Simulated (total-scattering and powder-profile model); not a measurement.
# MnO₂: one structure, two pair distribution functions

MnO₂ (space group P6₃/mmc, No. 194); a = 2.855 Å and c = 10.222 Å (computed by DFT). Both functions were computed from this structure, cut at Q = 18 Å⁻¹.

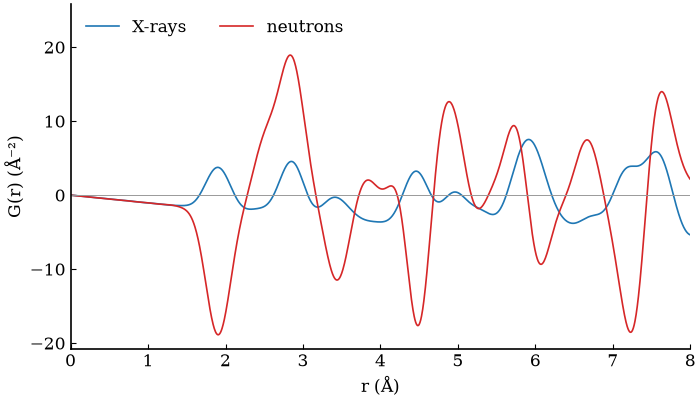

Every pair of atoms contributes at the same distance to both curves, but not with the same weight, since it counts by the product of what both atoms scatter. O–O pairs, nearest at 2.52 Å, have a weight of 0.34 with X-rays and 4.89 with neutrons (1 would be a pair of average scatterers). X-rays weigh atoms by their electrons (Mn 25 and O 8), neutrons by nuclear scattering lengths (Mn −3.7 fm and O 5.8 fm).
